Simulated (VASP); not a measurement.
# SnS2 (Berndtite-2T): Raman and infrared lines, part 3 of 5

Wanted: which zone-centre modes of SnS2 (Berndtite-2T) show in Raman and infrared light. The cell is of the CdI2 type, one of the forms listed for this formula. The start is a cell from a database of measured crystal structures.

VASP 6.6.1, plane waves and PAW; the level of theory is named at each step.

So far. Step 2 (Relaxation): At LDA, with these data sets, the largest force is down to 1.3e-4 eV/Å, and the volume now lies -3.0 % from that of the session's start. Step 3 (Relaxation): The forces stay under 1e-4 eV/Å, and the volume now lies -3.0 % from that of the session's start. The relaxed cell has a = 3.636, c = 5.701 Å (conventional setting).

The database entry behind the starting cell differs from later determinations by our own check (c about 0.5 % short), so it need not match the best structure at ambient conditions.

**4. Modes at the zone centre (continued)**

Level of this step: LDA; plane waves and PAW (Sn_d, S) (VASP).

Parts of OUTCAR (step 4):

```text
  LATTYP: Found a hexagonal cell.
 ALAT       =     3.6355420478
 C/A-ratio  =     1.5681259515

The static configuration has the point symmetry D_3d.

 Found    168 irreducible k-points:

   k-points           NKPTS =    168   k-points in BZ     NKDIM =    168   number of bands    NBANDS=     19

   ENCUT  =  400.0 eV  29.40 Ry    5.42 a.u.   5.93  5.93  9.30*2*pi/ulx,y,z

   NELECT =      26.0000    total number of electrons

  Total       -0.0053495     -0.0053495      0.0037615      0.0000000      0.0000000      0.0000000
  in kB       -0.1313418     -0.1313418      0.0923534      0.0000000      0.0000000      0.0000000
  external PRESSURE =      -0.0567767 kB  Pullay stress =       0.0000000 kB

 POSITION                                       TOTAL-FORCE (eV/Angst)
 -----------------------------------------------------------------------------------
      0.00000      0.00000      0.00000         0.000000      0.000000      0.000000
      1.81777      1.04949      4.23277         0.000000     -0.000000     -0.001735
     -0.00000      2.09898      1.46822        -0.000000      0.000000      0.001735
 -----------------------------------------------------------------------------------
    total drift:                               -0.000000      0.000000      0.000000

 MACROSCOPIC STATIC DIELECTRIC TENSOR (including local field effects in DFT)
 ------------------------------------------------------
           9.287061     0.000000     0.000000
           0.000000     9.287061     0.000000
           0.000000     0.000000     7.813554
 ------------------------------------------------------

 PIEZOELECTRIC TENSOR (including local field effects)  for field in x, y, z        (C/m^2)
          XX          YY          ZZ          XY          YZ          ZX
  --------------------------------------------------------------------------------
  x     0.00000     0.00000     0.00000     0.00000     0.00000     0.00000
  y     0.00000     0.00000     0.00000     0.00000     0.00000     0.00000
  z     0.00000     0.00000     0.00000     0.00000     0.00000     0.00000

 BORN EFFECTIVE CHARGES (including local field effects) (in |e|, cummulative output)
 ---------------------------------------------------------------------------------
 ion    1
    1     4.92234     0.00000     0.00000
    2     0.00000     4.92234     0.00000
    3     0.00000     0.00000     2.11962
 ion    2
    1    -2.46117     0.00000     0.00000
    2     0.00000    -2.46117     0.00000
    3    -0.00000     0.00000    -1.05981
 ion    3
    1    -2.46117     0.00000     0.00000
    2     0.00000    -2.46117     0.00000
    3    -0.00000     0.00000    -1.05981

 Eigenvectors and eigenvalues of the dynamical matrix
 ----------------------------------------------------

   1 f  =   10.090371 THz    63.399672 2PiTHz  336.578555 cm-1    41.730404 meV
             X         Y         Z           dx          dy          dz
      0.000000  0.000000  0.000000    -0.000000   -0.000000   -0.592358
      1.817771  1.049491  4.232768    -0.000000   -0.000000    0.569698
     -0.000000  2.098981  1.468219     0.000000    0.000000    0.569698

   2 f  =    9.225436 THz    57.965121 2PiTHz  307.727408 cm-1    38.153319 meV
             X         Y         Z           dx          dy          dz
      0.000000  0.000000  0.000000    -0.000000   -0.000000    0.000000
      1.817771  1.049491  4.232768    -0.000000   -0.000000    0.707107
     -0.000000  2.098981  1.468219     0.000000    0.000000   -0.707107

   3 f  =    6.372733 THz    40.041065 2PiTHz  212.571505 cm-1    26.355496 meV
             X         Y         Z           dx          dy          dz
      0.000000  0.000000  0.000000    -0.000000    0.000000   -0.000000
      1.817771  1.049491  4.232768     0.000000   -0.707107   -0.000000
     -0.000000  2.098981  1.468219    -0.000000    0.707107   -0.000000

   4 f  =    6.372733 THz    40.041065 2PiTHz  212.571505 cm-1    26.355496 meV
             X         Y         Z           dx          dy          dz
      0.000000  0.000000  0.000000     0.000000   -0.000000    0.000000
      1.817771  1.049491  4.232768    -0.707107   -0.000000   -0.000000
     -0.000000  2.098981  1.468219     0.707107    0.000000    0.000000

   5 f  =    6.155027 THz    38.673175 2PiTHz  205.309602 cm-1    25.455135 meV
             X         Y         Z           dx          dy          dz
      0.000000  0.000000  0.000000    -0.000000   -0.589940   -0.000000
      1.817771  1.049491  4.232768     0.000000    0.570951   -0.000000
     -0.000000  2.098981  1.468219     0.000000    0.570951   -0.000000

   6 f  =    6.155027 THz    38.673175 2PiTHz  205.309602 cm-1    25.455135 meV
             X         Y         Z           dx          dy          dz
      0.000000  0.000000  0.000000    -0.589940    0.000000    0.000000
      1.817771  1.049491  4.232768     0.570951   -0.000000   -0.000000
     -0.000000  2.098981  1.468219     0.570951   -0.000000    0.000000

   7 f/i=    0.001446 THz     0.009088 2PiTHz    0.048246 cm-1     0.005982 meV
             X         Y         Z           dx          dy          dz
      0.000000  0.000000  0.000000     0.000000   -0.000000    0.805675
      1.817771  1.049491  4.232768     0.000000   -0.000000    0.418860
     -0.000000  2.098981  1.468219     0.000000   -0.000000    0.418860

   8 f/i=    0.017567 THz     0.110379 2PiTHz    0.585986 cm-1     0.072653 meV
             X         Y         Z           dx          dy          dz
      0.000000  0.000000  0.000000     0.807334   -0.013488   -0.000000
      1.817771  1.049491  4.232768     0.417092   -0.006968   -0.000000
     -0.000000  2.098981  1.468219     0.417092   -0.006968   -0.000000

   9 f/i=    0.017567 THz     0.110379 2PiTHz    0.585986 cm-1     0.072653 meV
             X         Y         Z           dx          dy          dz
      0.000000  0.000000  0.000000    -0.013488   -0.807334   -0.000000
      1.817771  1.049491  4.232768    -0.006968   -0.417092   -0.000000
     -0.000000  2.098981  1.468219    -0.006968   -0.417092   -0.000000

 MACROSCOPIC STATIC DIELECTRIC TENSOR IONIC CONTRIBUTION
 ------------------------------------------------------
          10.449275    -0.000000     0.000000
          -0.000000    10.449275    -0.000000
           0.000000    -0.000000     0.718093
 ------------------------------------------------------

 ELASTIC MODULI CONTR FROM IONIC RELAXATION (kBar)
 Direction    XX          YY          ZZ          XY          YZ          ZX
 --------------------------------------------------------------------------------
 XX        -195.3733   -184.9611   -434.4344      0.0000     36.7615     -0.0000
 YY        -184.9611   -195.3733   -434.4344     -0.0000    -36.7615      0.0000
 ZZ        -434.4344   -434.4344   -992.4598     -0.0000      0.0000      0.0000
 XY           0.0000     -0.0000     -0.0000     -5.2061     -0.0000     45.8462
 YZ          36.7615    -36.7615      0.0000     -0.0000   -259.5820      0.0000
 ZX          -0.0000      0.0000      0.0000     45.8462      0.0000   -403.7341
 --------------------------------------------------------------------------------

 PIEZOELECTRIC TENSOR IONIC CONTR  for field in x, y, z        (C/m^2)
          XX          YY          ZZ          XY          YZ          ZX
  --------------------------------------------------------------------------------
  x     0.00000    -0.00000     0.00000    -0.00000    -0.00000     0.00000
  y    -0.00000     0.00000    -0.00000    -0.00000     0.00000     0.00000
  z    -0.00000    -0.00000    -0.00000    -0.00000    -0.00000     0.00000

[... 3 parts as in an earlier step ...]

[... 3 further parts left out ...]
```

CONTCAR:

```
SnS2
   1.00000000000000
     3.6355420478000000    0.0000000000000000    0.0000000000000000
    -1.8177710239000000    3.1484717700000000    0.0000000000000000
     0.0000000000000000    0.0000000000000000    5.7009878329000001
  Sn              S
     1     2
Direct
     0.0000000000000000    0.0000000000000000    0.0000000000000000
     0.6666666667000030    0.3333333332999970    0.7424622842000019
     0.3333333332999970    0.6666666667000030    0.2575377157999981
```

The gap is read on the k-mesh alone, so it is an upper bound where the band edges lie off the mesh. Energies printed during the response cycles are not total energies of the cell.

Numbers from this step:

```
pressure of the cell           : -0.005678 GPa
largest force of the cell      : 0.001735 eV/Å
Fermi energy                   : 5.251 eV
gap on the k-mesh              : 1.082 eV
least direct gap on the k-mesh : 1.602 eV
```

Electronic dielectric tensor with local fields:

```
9.29 0.00 0.00
0.00 9.29 0.00
0.00 0.00 7.81
```

Ionic part of the static dielectric tensor:

```
10.45  0.00  0.00
 0.00 10.45  0.00
 0.00  0.00  0.72
```

Born effective charge (e), principal values of the symmetric part by kind of site:

| atom | atoms with these values | low | middle | high | mean |
| --- | --- | --- | --- | --- | --- |
| Sn1 | 1 | 2.12 | 4.92 | 4.92 | 3.99 |
| S2 | 2 | -2.46 | -2.46 | -1.06 | -1.99 |

In full for S2:

```
-2.46  0.00  0.00
 0.00 -2.46  0.00
 0.00  0.00 -1.06
```

Infrared lines, with heights relative to the strongest:

| position (cm⁻¹) | lines merged | squared mode dipole, relative |
| --- | --- | --- |
| 205 | 2 | 100 |
| 213 | 2 | 0.0 |
| 308 | 1 | 0.0 |
| 337 | 1 | 9.3 |

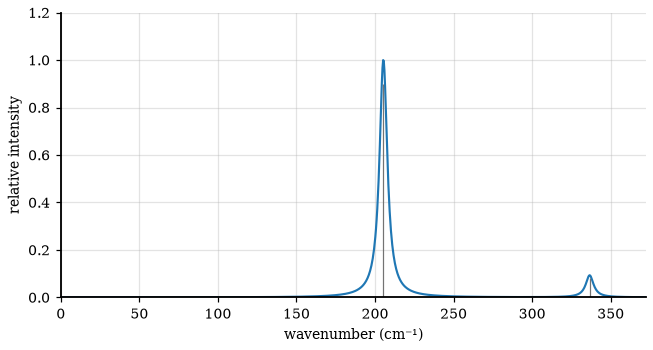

The infrared spectrum, broadened with Lorentzians of width 6 cm⁻¹; bars mark the lines.

Transverse limit, no LO-TO splitting. The modes at Γ (shares of kinetic energy by element, %):

| mode | frequency (cm⁻¹) | symmetry | IR | Sn % | S % |
| --- | --- | --- | --- | --- | --- |
| 1 | -0.6 | acoustic | 4.6e-6 | 65 | 35 |
| 2 | -0.6 | acoustic | 4.6e-6 | 65 | 35 |
| 3 | 0.0 | acoustic | 3.8e-9 | 65 | 35 |
| 4 | 205.3 | Eu | 0.58 | 35 | 65 |
| 5 | 205.3 | Eu | 0.58 | 35 | 65 |
| 6 | 212.6 | Eg | 0 | 0 | 100 |
| 7 | 212.6 | Eg | 0 | 0 | 100 |
| 8 | 307.7 | A1g | 0 | 0 | 100 |
| 9 | 336.6 | A2u | 0.11 | 35 | 65 |

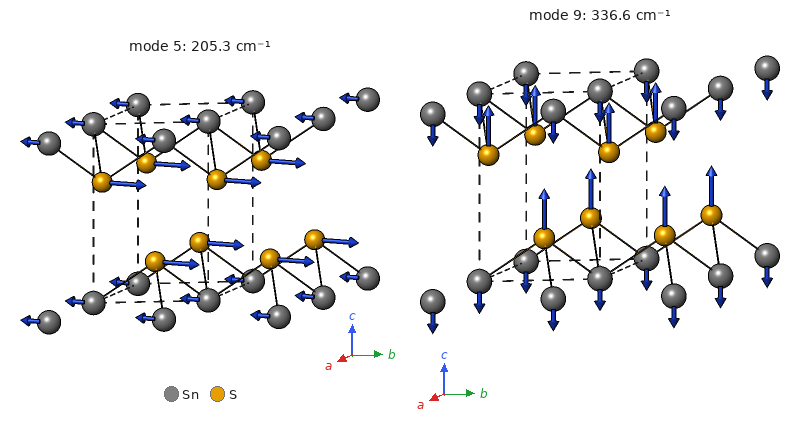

Displacement patterns of modes 5 and 9 at Γ; arrows are exaggerated. Bonds to atoms that aren't drawn are left out. 2×2×1 cells are drawn. Some periodic images of atoms are drawn too.

The mean electronic (clamped-ion) dielectric constant is 8.80. The three acoustic modes come out within 0.59 cm⁻¹ of zero.

Measured cost of this study's runs, whether or not they are used above (VASP, LDA, SnS2, 3 atoms, cutoff 400 eV), all on 2 MPI ranks of Intel Xeon Platinum 8488C (Sapphire Rapids), shared host:

| run | k-mesh | runs | wall time |
| --- | --- | --- | --- |
| cell relaxation | 8×8×5 | 2 | 8.2 to 72 s each |
| DFPT phonons and dielectric response | 14×14×8 | 1 | 14 min |
| dielectric response | 14×14×8 | 4 | 8 to 15 min each |

(Part 3 of 5 ends here.)

[Lines on the potential files, build, host, timing and source positions are cut from VASP's logs without a mark.]

[Logs are printed without paths, hosts, clocks, repeated set-up lines and the standing remarks that a program may print on its own settings, such as how far it seeks lower states.]

[Hosts, paths, dates, database ids (printed as entryN), source tags and the programs' standing remarks are cut or masked in the printed files.]
